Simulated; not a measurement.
# Y3SbS3: what a guessed cell relaxes into, part 2 of 2

Where does this trial cell of Y3SbS3 go when cell and atoms are let free?

DFT PBE, scalar-relativistic, plane waves, PAW.

**4. Full relaxation**

The end of the coarse run is made exact in the group found at a tolerance of 0.06 Å and reduced to its primitive cell.

input.yaml reads:

```yaml
crystal:
  lattice:
    - [5.753013297, 0.0, 0.0]
    - [0.0, 5.753013297, 0.0]
    - [0.0, 0.0, 5.753013297]
  atoms:
    - { symbol: "Y", position: [0.0, 0.5, 0.0] }
    - { symbol: "Y", position: [0.0, 0.0, 0.5] }
    - { symbol: "Y", position: [0.5, 0.0, 0.0] }
    - { symbol: Sb, position: [0.0, 0.0, 0.0] }
    - { symbol: S, position: [0.5, 0.5, 0.0] }
    - { symbol: S, position: [0.0, 0.5, 0.5] }
    - { symbol: S, position: [0.5, 0.0, 0.5] }
basis:
  ecutwfc: 420
kpoints:
  mp_grid: { grid: [6, 6, 6] }
hamiltonian:
  xc: pbe
scf:
  occupations: { method: gaussian, width: 0.01 }
output:
  forces: true
  stress: true
  eigenvalues: true
  write_density: true
  write_potential: true
  elf: true
  volumetric_format: npy
relax:
  adjacent_minimum: "off"
  f_tol: 0.01
  max_steps: 80
  cell: { stress_tol: 0.05 }
```

Command:

```sh
> dft run input.yaml --threads 1 --pin off --max-ram 2048MiB --backend cpu --events-out ev --progress --plain --runs-dir out
```

The log of the run (excerpt; [...] marks lines left out):

```text
Warning: RAYON_NUM_THREADS=1 ignored (pool sized by the plan → 1); use --threads N
[...]
Pseudopotentials: kind: paw
Pseudopotential: Y, paw, valence charge 11, recommended cutoff 420 eV (normal), Y.paw
Pseudopotential: Sb, paw, valence charge 15, recommended cutoff 420 eV (normal), Sb.paw
Pseudopotential: S, paw, valence charge 6, recommended cutoff 420 eV (normal), S.paw
Functional definition: PBE
[...]
Crystal: 7 atoms, lattice volume = 190.408 Å³
Basis set: ecut = 420 eV, 3743 PW (Γ), exchange–correlation on 80×80×80 points (8 copies of the dense FFT grid, shifted against one another)
Bands: 40, of which v1, the nominal top of the filled ones, is band 33 counted from 1 (32 counted from 0)
Symmetry: 48 space group operations
Space group: Pm-3m (ITA 221), of the structure as read, at distance tolerance 5.8e-5 Å
k-points: 20 of 216
[...]
  P = ⅓ Tr σ = -0.0008 GPa (-0.008 kbar)
--- Band table (eV; the first three rows and the last of 20) ---
[...]
--- Relaxed structure (3 steps of the walk, 2 accepted, 1 SCFs on fresh bases) ---
  F+E_penalty+E_count = -20747.63461110 eV   max|allowed force component| = 4.686e-30 eV/Å   (the final SCF, on the basis selected at the relaxed cell)
  cell:  # Å, volume = 189.9348 Å³
    - [5.748239344376056, 0.0, -3.209883240645393e-35]
    - [-6.419766481290786e-35, 5.748239344376056, 0.0]
    - [-3.209883240645393e-35, 0.0, 5.748239344376056]
  atoms:
    - { symbol: Y, position: [2.1747618254842673e-47, 0.5, 1.594845699591383e-47] }
    - { symbol: Y, position: [-3.624268946885017e-48, 7.901735511611852e-47, 0.5] }
    - { symbol: Y, position: [0.5, -3.2621843855278285e-47, 1.5948721120708893e-47] }
    - { symbol: Sb, position: [-5.871931893950091e-46, 7.394284607196413e-47, 2.609747508422263e-47] }
    - { symbol: S, position: [0.5, 0.5, -5.509470125589671e-47] }
    - { symbol: S, position: [-1.8848336735570164e-47, 0.5, 0.5] }
    - { symbol: S, position: [0.5, -1.1888849760590307e-46, 0.5] }
```

Wall time 32 s (1 thread of Intel Xeon Platinum 8375C at 2.90GHz (Ice Lake), shared host); peak memory 0.56 GiB.

Relaxation path:

```
step  E - E(step 1) (eV/cell)  largest force component (eV/Å)  pressure (GPa)  volume (Å³)
   1                   0.0000                          0.0000           -0.16       190.41
   2                   0.0000                          0.0000            0.17       189.44
   3                  -0.0003                          0.0000            0.00       189.93
   4                  -0.0002                          0.0000            0.00       189.93
```

Step 1 is the start. Step 4 repeats the geometry before it on a plane-wave basis chosen anew for that cell, so its energy need not be comparable with the rows above. Step 2 was tried and not accepted.

|  | before | after | change |
| --- | --- | --- | --- |
| a (Å) | 5.753 | 5.748 | -0.1 % |
| b (Å) | 5.753 | 5.748 | -0.1 % |
| c (Å) | 5.753 | 5.748 | -0.1 % |
| volume (Å³/atom) | 27.20 | 27.13 | -0.2 % |
| shortest distance (Å) | 2.877 | 2.874 | -0.1 % |
| space group (0.01 Å) | Pm-3m | Pm-3m | same |

Forces and stress were held to the start's 48 operations: a distortion of lower symmetry was not tested.

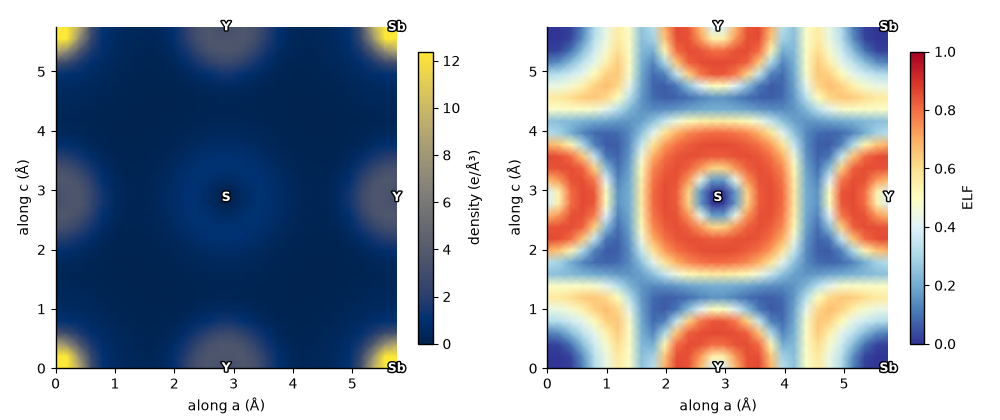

Density (left) and ELF (right) in a lattice plane of the grid's cell (edges 5.75 and 5.75 Å, at 0.000 of the third edge), which holds Y and Sb and S. Only atoms in the plane are labelled; the density scale stops at 12.39 e/Å³. Both are smooth fields of the valence electrons: close to the nuclei they are not physical.

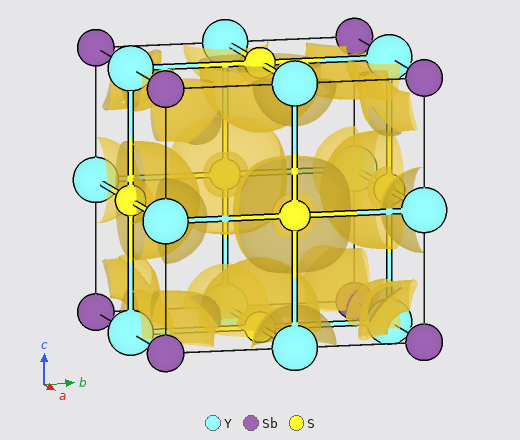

Surface of ELF = 0.62, drawn in one cell.

The highest ELF values outside the cores: 0.88 in the shell around S, 0.9 Å from S; 0.68 beside Sb, off the lines to its neighbours, 1.4 Å from Sb.

**5. Summary of results**

This closing draws on all 2 parts. Changes of volume or cell count from the first structure of part 1.

| quantity | value |
| --- | --- |
| symmetry at the end (tolerance 0.02 Å) | space group Pm-3m (No. 221) |
| conventional cell | a = 5.748 Å, b = 5.748 Å, c = 5.748 Å, α = 90.00°, β = 90.00°, γ = 90.00° |
| volume | 27.13 Å³/atom |
| energy over the elements | -1.57 eV/atom |
| gap on the mesh | 0.21 eV |

What this shows: The space group Pm-3m (No. 221) is kept, and the volume per atom grows by 6.9 % from the first guess. It lies below the elements, which doesn't yet make it stable: competing phases were not computed in this session. No finished test with a distortion of lower symmetry is shown, so the end may be a saddle point. Spin-orbit coupling is left out, which matters for the bands of Sb.
